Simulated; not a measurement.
## Field-gradient calculation, with input and output: FeBiO3

FeBiO3 (R-3m, 5 atoms in the cell), computed with DFT, PBE, plane waves, PAW, spin-polarised.

Some settings of this run were made unusual or wrong on purpose.

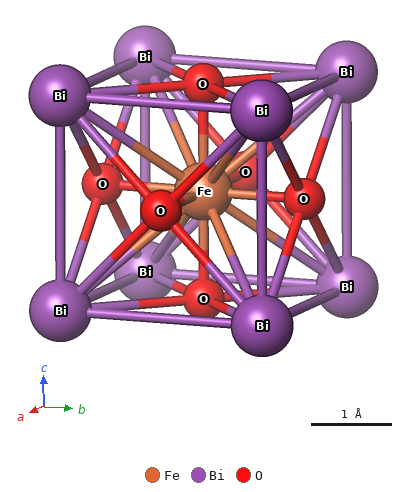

*The input geometry (ball-and-stick view of the cell of the calculation, seen slightly off an axis).*

Input file:
```yaml
crystal:
  lattice:
    - [1.94929907, 1.12542834, 1.60829343]
    - [-1.94929907, 1.12542834, 1.60829343]
    - [0.0, -2.25085668, 1.60829343]
  atoms:
    - { symbol: Fe, position: [0.5, 0.5, 0.5], spin: 5.0 }
    - { symbol: Bi, position: [0.0, 0.0, 0.0] }
    - { symbol: O, position: [0.0, 0.5, 0.5] }
    - { symbol: O, position: [0.5, 0.0, 0.5] }
    - { symbol: O, position: [0.5, 0.5, 0.0] }
magnetization:
  spin_polarized: true
kpoints:
  mp_grid: { grid: [7, 7, 7] }
scf:
  occupations: { method: fermi_dirac, width: 0.05 }
  max_iter: 80
hamiltonian:
  xc: pbe
  pseudopotentials: { kind: paw, frozen_core: stored }
output:
  forces: true
  stress: true
  populations: true
  efg: { quadrupole_moments_barn: { Fe: 0.16, Bi: -0.516, O: -0.02558 } }
```

Machine: 1 thread of Intel Xeon (Sapphire Rapids), 64 GiB of memory available, shared host.

Launch command:
```bash
dft run input.yaml --threads 1 --pin off --max-ram 3072MiB --backend cpu --events-out ev --progress --plain --runs-dir out
```

The program's output:
```
Warning: where an SCF of this run starts from atoms to list the orders of its open shells, Fe (site 0, from 0) starts with 4.00 μB on its 3d shell, in the place of the 5.00 μB that the deck gives it: its open shells can hold no more by Hund's first rule. To start from spheres of the given moment, type scf.initial_density.shell_occupations: []
Bi: output.efg is read without spin–orbit coupling, which moves field gradients at and beside such atoms by some per cent and up to a factor of two; PAW files take it under magnetization.noncollinear and magnetization.spin_orbit
Engine: dft, x86_64-unknown-linux-gnu
Pseudopotentials: kind: paw
Pseudopotential: Fe, paw, valence charge 16, recommended cutoff 420 eV (normal), Fe.paw
Pseudopotential: Bi, paw, valence charge 15, recommended cutoff 420 eV (normal), Bi.paw
Pseudopotential: O, paw, valence charge 6, recommended cutoff 420 eV (normal), O.paw
Functional definition: PBE
  parameter kappa = 0.804
  parameter beta = 0.06672455060314922
  exchange = pbe_x(kappa = kappa, mu = beta*pi^2/3)
  correlation = pbe_c(beta = beta)
Crystal: 5 atoms, lattice volume = 21.170 Å³
Basis set: ecut = 420 eV, 437 PW (Γ), exchange–correlation on 40×40×40 points (8 copies of the dense FFT grid, shifted against one another)
Bands: 33, of which v1, the nominal top of the filled ones, is band 25 counted from 1 (24 counted from 0)
Symmetry: 12 space group operations
Space group: R-3m (ITA 166), of the structure as read, at distance tolerance 2.8e-5 Å
Magnetic group: BNS 166.97 (UNI 1327), of the structure as read, at distance tolerance 2.8e-5 Å
k-points: 44 of 343
Non-local potential: Fe, projectors of the file, l = 0: 3, l = 1: 2, l = 2: 3, l = 3: 1
Non-local potential: Bi, projectors of the file, l = 0: 2, l = 1: 2, l = 2: 2, l = 3: 2
Non-local potential: O, projectors of the file, l = 0: 2, l = 1: 2, l = 2: 1
PAW form: soft (Blöchl's): semilocal exchange-correlation on the pseudo side does not see the compensation charge
PAW one-centre angular grid: Fe, 590 points (default); XC on 64 Gauss nodes
PAW one-centre angular grid: Bi, 590 points (default); XC on 64 Gauss nodes
PAW one-centre angular grid: O, 110 points (default); XC on 64 Gauss nodes
Initial density: superposition of atomic densities (chi_scale 0.1, normalization cell, long waves kept (reshape's long-wave potential 0.00 eV rms))
Starting moments: Σ|m| = 5 μB on 1 of 5 sites
Initial wavefunctions: pseudopotential atomic-orbital guess
Functional: x = pbe(κ = 0.804, μ = 0.2195149727645171), c = pbe(β = 0.06672455060314922)
SCF iter   1: F=—  HF=-18476.976662 eV  |F-HF|=—  |Δ(HF+E_count)|=         —  Δρ=3.57e-1 (↑3.57e-1 ↓2.45e-1)  dr2=1.59e1  dr2_m=1.10e1  M=0.968 μB ∫|m|=1.021 μB  β_m=0.30  ethr=3.10e-3  ⟨swp⟩=10.6  Hψ=17808  notcnv=0  defer=5
Mixer restart at iter 1: flushing history
preconditioner: auto → none  [metal: Δε(μ)=0.023 eV  Ē_g=28.550 eV  σ=0.050 eV  W_gap=0.11  n_scr=6 (ndim 8)  ℏωp=51.7 eV  f_vac=0.000  D(μ)=2.47/eV (n_scr^D=32)  sad-step TF]
SCF iter   2: F=—  HF=-18478.941275 eV  |F-HF|=—  |Δ(HF+E_count)|=    1.96e0  Δρ=2.54e-1 (↑1.75e-1 ↓2.54e-1)  dr2=5.50e0  dr2_m=7.04e0  M=0.714 μB ∫|m|=0.752 μB  β_m=0.53  ethr=3.10e-3  ⟨swp⟩=5.2  Hψ=7286  notcnv=0  defer=261
SCF iter   3: F=—  HF=-18500.924743 eV  |F-HF|=—  |Δ(HF+E_count)|=    2.20e1  Δρ=1.37e-1 (↑1.37e-1 ↓6.68e-2)  dr2=8.99e-1  dr2_m=1.88e0  M=0.603 μB ∫|m|=0.611 μB  β_m=0.60  ethr=3.10e-3  ⟨swp⟩=5.7  Hψ=8414  notcnv=0  defer=273
SCF iter   4: F=—  HF=-18507.685384 eV  |F-HF|=—  |Δ(HF+E_count)|=    6.76e0  Δρ=9.16e-2 (↑2.41e-2 ↓9.16e-2)  dr2=1.14e0  dr2_m=5.90e-1  M=0.106 μB ∫|m|=0.114 μB  β_m=0.73  ethr=1.83e-3  ⟨swp⟩=4.8  Hψ=6603  notcnv=0  defer=267
SCF iter   5: F=—  HF=-18508.470644 eV  |F-HF|=—  |Δ(HF+E_count)|=   7.85e-1  Δρ=1.70e-2 (↑1.70e-2 ↓1.43e-2)  dr2=6.95e-2  dr2_m=3.04e-2  M=-0.001 μB ∫|m|=0.013 μB  β_m=0.65  ethr=1.83e-3  ⟨swp⟩=5.5  Hψ=6692  notcnv=0  defer=278
SCF iter   6: F=—  HF=-18508.552590 eV  |F-HF|=—  |Δ(HF+E_count)|=   8.19e-2  Δρ=5.29e-3 (↑1.74e-3 ↓5.29e-3)  dr2=4.66e-3  dr2_m=1.39e-3  M=0.007 μB ∫|m|=0.008 μB  β_m=0.71  ethr=1.42e-4  ⟨swp⟩=4.6  Hψ=7048  notcnv=0  defer=269
SCF iter   7: F=—  HF=-18508.566814 eV  |F-HF|=—  |Δ(HF+E_count)|=   1.42e-2  Δρ=2.06e-3 (↑2.06e-3 ↓9.24e-4)  dr2=1.13e-3  dr2_m=1.27e-4  M=0.007 μB ∫|m|=0.007 μB  β_m=0.85  ethr=9.51e-6  ⟨swp⟩=3.2  Hψ=5598  notcnv=0  defer=268
SCF iter   8: F=—  HF=-18508.566922 eV  |F-HF|=—  |Δ(HF+E_count)|=   1.08e-4  Δρ=1.19e-3 (↑5.22e-4 ↓1.19e-3)  dr2=4.84e-4  dr2_m=2.39e-5  M=-0.000 μB ∫|m|=0.001 μB  β_m=0.85  ethr=2.32e-6  ⟨swp⟩=2.1  Hψ=3267  notcnv=0  defer=268
SCF iter   9: F=—  HF=-18508.566967 eV  |F-HF|=—  |Δ(HF+E_count)|=   4.49e-5  Δρ=1.08e-4 (↑9.55e-5 ↓1.08e-4)  dr2=2.53e-6  dr2_m=1.18e-6  M=-0.000 μB ∫|m|=0.000 μB  β_m=0.93  ethr=9.88e-7  ⟨swp⟩=3.4  Hψ=5161  notcnv=0  defer=268
SCF iter  10: F=—  HF=-18508.567227 eV  |F-HF|=—  |Δ(HF+E_count)|=   2.60e-4  Δρ=1.23e-4 (↑4.98e-5 ↓1.23e-4)  dr2=1.47e-6  dr2_m=1.36e-6  M=0.000 μB ∫|m|=0.000 μB  β_m=0.82  ethr=5.17e-9  ⟨swp⟩=4.1  Hψ=6290  notcnv=0  defer=268
SCF iter  11: F=—  HF=-18508.567228 eV  |F-HF|=—  |Δ(HF+E_count)|=   2.44e-7  Δρ=4.63e-5 (↑2.73e-5 ↓4.63e-5)  dr2=1.07e-7  dr2_m=2.55e-7  M=0.000 μB ∫|m|=0.000 μB  β_m=0.88  ethr=3.01e-9  ⟨swp⟩=2.5  Hψ=3852  notcnv=0  defer=268
SCF iter  12: F=—  HF=-18508.567228 eV  |F-HF|=—  |Δ(HF+E_count)|=   2.75e-8  Δρ=9.04e-6 (↑9.04e-6 ↓4.31e-6)  dr2=3.87e-9  dr2_m=7.77e-9  M=0.000 μB ∫|m|=0.000 μB  β_m=0.82  ethr=2.19e-10  ⟨swp⟩=3.6  Hψ=5851  notcnv=0  defer=268
SCF iter  13: F=—  HF=-18508.567228 eV  |F-HF|=—  |Δ(HF+E_count)|=   1.19e-9  Δρ=1.56e-6 (↑1.56e-6 ↓6.42e-7)  dr2=3.85e-10  dr2_m=1.03e-10  M=0.000 μB ∫|m|=0.000 μB  β_m=0.91  ethr=7.90e-12  ⟨swp⟩=3.2  Hψ=4619  notcnv=0  defer=268
SCF iter  14: F=-18508.567228 eV  HF=-18508.567228 eV  |F-HF|=7.28e-12  |Δ(HF+E_count)|=  9.46e-11  Δρ=1.18e-7 (↑1.18e-7 ↓6.20e-8)  dr2=5.34e-12  dr2_m=3.95e-13  M=0.000 μB ∫|m|=0.000 μB  ethr=1.00e-12  ⟨swp⟩=15.1  Hψ=16078  notcnv=0
SCF 1 converged in 14 iterations: F = -18508.567228 eV  dr2 = 5.34e-12
  greatest PAW one-centre occupation: 1.061 electrons in one spin orbital (limit 2), on the Fe atom at site 0 (counted from 0), in its partial waves of l = 1
```

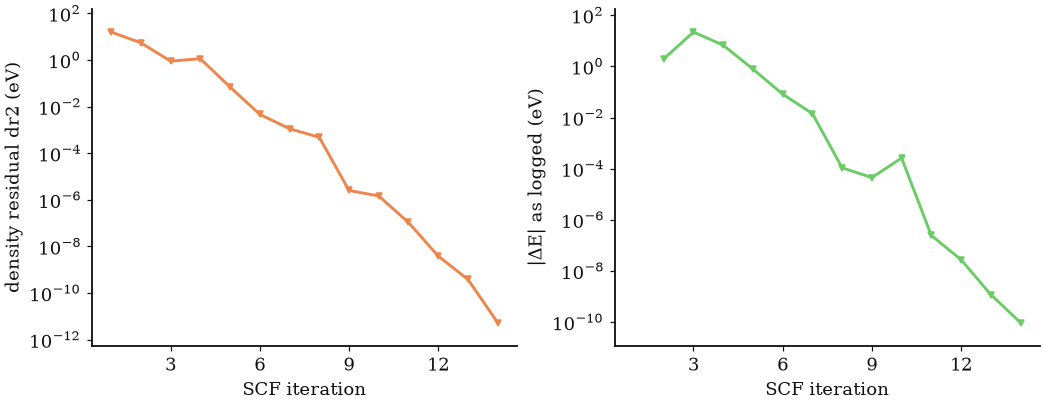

*Convergence of the self-consistent field: density residual dr2 and size of the energy change against the SCF iteration.*

The residual falls almost steadily, with no more than small rises.

```
WARN: the starting moments were not kept: the SCF closed with an absolute magnetisation of 4.4e-7 μB, where they sum to 5 μB in size (1 site). That is at most 0.1 of that sum. Measured as dr2_m measures the in/out step, that magnetisation stands 1.4e-13 eV from none, at or under the dr2_threshold of 1.0e-7 eV: it is no larger than a step whose dr2_m would equal this threshold. The system may hold no moment; this SCF shows only that its start led to no more than that. To try another start: raise the starting moments (crystal.atoms[].spin, magnetization.per_species, magnetization.initial_magnetization, or on a non-collinear deck that types none of these the spinor_matrix: blocks that start its atoms; where the total moment is fixed, keep their sum and leave initial_magnetization as it is; typed ones take the place of any that the run laid by itself, positive ones on a crystal's lanthanoids without a Hubbard term where scf.initial_density.shell_occupations: [] is typed) or, if the notice of its spin-set hold's release reads "site moments contracting" or "site moments show no strong build", lengthen the hold (scf.mixing.spin_hold: { on: { confirm: 4 } }). Each may lead to a state that holds a moment. A second SCF, from the converged charge density, with the starting moments and any scf.initial_density.shell_occupations laid on it anew, would have followed, and was not run: the deck does not ask for one (magnetization.retry_lost_moments is false, the default). To let it run, set magnetization.retry_lost_moments: true and run the deck again, where that key's refused combinations let it; where memory then withholds it, that run's warning says so.
SCF converged after 14 iterations
Magnetization: 0.0000 μB (24.5000 up, 24.5000 down)
Absolute magnetization: 0.0000 μB (∫|ρ↑−ρ↓|, with the PAW one-centre terms)
Spin contamination: 0.0000 ħ² per cell (⟨S²⟩ above its minimum at these occupations)
Per-site moments (μB) at R_I (Å): [(1.9040676054468882e-7, 0.570569798829673), (2.1040073288225296e-8, 0.8040858653763171), (4.385458994970106e-8, 0.5705697988296731), (4.385459004016411e-8, 0.5705697988296731), (4.385458997901529e-8, 0.570569798829673)]
Free energy (F): -18508.567228 eV
Harris-Foulkes:  -18508.567228 eV  (|F-HF|=7.28e-12)
Internal energy: -18508.551643 eV  (E = F + TS)
E sigma→0 (E₀):  -18508.559435 eV
Entropy (-TS):   -0.015585 eV (-3.117 meV/atom)
Fermi energy:    45.773625 eV
--- Per-component energies (eV) ---
  E_band       = 983.064964
  E_kinetic    = 1399.272642
  E_local      = -2345.669885  (includes V_loc(G=0)·N_el)
  E_nonlocal   = 1009.240148
  E_hartree    = 1153.668356
  E_xc         = -537.884294
  E_vxc        = -642.841976  (∫ρ·V_xc dr)
  E_paw        = -12545.897329  (= ΣΔE_a)
  E_vpaw       = -744.282516  (= ΣTr[D̂ρ^β])
  E_aug_tail   = 0.009736  (compensation charges beyond the density's cutoff)
  E_ewald      = -6641.291016
  E_smearing   = -0.015585  (= −TS)
  E_closure    = 0.000000  (closes the sum)
  Σ components = -18508.567228   (vs F -18508.567228, Δ=0.00e0)
--- Forces (eV/Å), atoms counted from 1 ---
  atom   1  Fe     0.00000000     0.00000000    -0.00000000
  atom   2  Bi     0.00000000     0.00000000     0.00000000
  atom   3  O      0.00000000    -0.00000000     0.00000000
  atom   4  O     -0.00000000    -0.00000000     0.00000000
  atom   5  O     -0.00000000     0.00000000     0.00000000
  max |Σ_I F_I| component: 2.95e-29 eV/Å
--- Stress (GPa, compression-positive) ---
     1480.839205      -0.000000      -0.000000
        0.000000    1480.839205       0.000000
        0.000000       0.000000    1472.475139
  P = ⅓ Tr σ = 1478.0512 GPa (14780.512 kbar)
--- PAW observables at the nuclei: V_zz in 10²¹ V/m², potentials from the cell's mean, atoms counted from 1 ---
  atom   1  Fe V_zz =    -0.552217   η = 0.0000   by run symmetry: allowed   C_q = -2.1364 MHz
            electrostatic potential = -3248.606349 V   contact ρ = none   contact ρ_s (e/Å³): all electrons none: solve_failed, valence -0.000002
  atom   2  Bi V_zz =    +0.509007   η = 0.0000   by run symmetry: allowed   C_q = -6.3508 MHz
            electrostatic potential = -17868.017665 V   contact ρ = 17907060.865371 e/Å³   contact ρ_s (e/Å³): all electrons +0.000028, valence +0.000031
  atom   3  O  V_zz =    -0.273692   η = 0.0001   by run symmetry: allowed   C_q = +0.1693 MHz
            electrostatic potential = -663.260153 V   contact ρ = 2159.648480 e/Å³   contact ρ_s (e/Å³): all electrons +0.000000, valence +0.000000
  atom   4  O  V_zz =    -0.273692   η = 0.0001   by run symmetry: allowed   C_q = +0.1693 MHz
            electrostatic potential = -663.260153 V   contact ρ = 2159.648480 e/Å³   contact ρ_s (e/Å³): all electrons +0.000000, valence +0.000000
  atom   5  O  V_zz =    -0.273692   η = 0.0001   by run symmetry: allowed   C_q = +0.1693 MHz
            electrostatic potential = -663.260153 V   contact ρ = 2159.648480 e/Å³   contact ρ_s (e/Å³): all electrons +0.000000, valence +0.000000
--- Band table (eV; the first three rows and the last of 88) ---
  k-point 0 ↑: bands = ["-44.9573", "-12.2397", "-12.2177", "-12.2177", "9.8294", "13.5455", "13.5455", "17.8183", "17.8183", "17.8513", "20.9899", "20.9899", "28.5796", "28.6338", "28.6338", "33.3359", "33.3359", "33.4690", "38.6182", "38.7465", "38.7465", "39.1175", "39.6484", "39.7648", "39.7648", "47.7527", "47.7527", "55.5486", "55.5486", "60.9933", "61.3935", "61.3935", "63.6595"]
  k-point 1 ↑: bands = ["-44.9599", "-12.2835", "-12.2242", "-12.2115", "10.2829", "13.7871", "13.7882", "17.5816", "17.5954", "17.8526", "20.4214", "20.9833", "27.8530", "28.7145", "28.7151", "33.1523", "33.2609", "33.7868", "37.5085", "38.6124", "38.7118", "38.8018", "40.5013", "40.8378", "40.8693", "47.6877", "49.0176", "54.0350", "56.1207", "59.4883", "59.7596", "61.7200", "63.5838"]
  k-point 2 ↑: bands = ["-44.9653", "-12.4073", "-12.2118", "-12.1983", "11.5030", "14.2620", "14.4894", "17.1007", "17.1012", "17.9034", "19.0660", "20.6963", "27.0003", "28.5306", "28.5784", "33.4966", "33.6469", "33.9002", "34.6034", "38.3590", "38.8335", "38.9502", "42.9471", "42.9845", "43.2078", "47.5364", "48.8846", "53.6688", "56.5789", "56.8453", "57.7103", "61.5394", "63.4876"]
  k-point 43 ↓: bands = ["-45.0018", "-12.4164", "-12.3897", "-12.3883", "14.2453", "14.3622", "14.4349", "18.3235", "18.3337", "20.9909", "22.4596", "22.4704", "24.5674", "24.6152", "25.4131", "28.6658", "28.6835", "29.9658", "34.3332", "37.7576", "37.9592", "37.9972", "44.4176", "44.4677", "44.4783", "56.9975", "57.0321", "57.0941", "57.5521", "57.5611", "61.3544", "62.4354", "62.4792"]
--- Löwdin populations: 5 sites ---
  site symbol       q [e]    m [muB]
     0     Fe     15.7244     0.0000
     1     Bi     13.2086     0.0000
     2      O      6.5120     0.0000
     3      O      6.5120     0.0000
     4      O      6.5120     0.0000
  spilling = 0.010838 (of n_electrons = 49.000000)
```

Outcome:

```csv
quantity,value
outcome,converged
space group (tolerance 0.01 Å),R-3m (166)
electrons treated,49
free energy,−18508.5672 eV
Fermi energy,45.774 eV
net moment of the cell,0.00 μB
integrated absolute moment,0.00 μB
pressure,1478.05 GPa
field gradient V_zz (10²¹ V/m²),"Fe −0.55, Bi 0.51, O −0.27, O −0.27, O −0.27"
"largest force (length of the vector), held atoms and coordinates included",under 0.001 eV/Å
wall time,8.9 s
peak memory,0.47 GiB
```

A setting was made wrong on purpose: a lattice far too small (`crystal.lattice`). The atoms are squeezed together and the pressure is enormous. The program still converged, but the numbers can't be taken as results for the intended system. Warnings of the run: the field gradients leave out spin–orbit coupling; some starting moments were not kept.
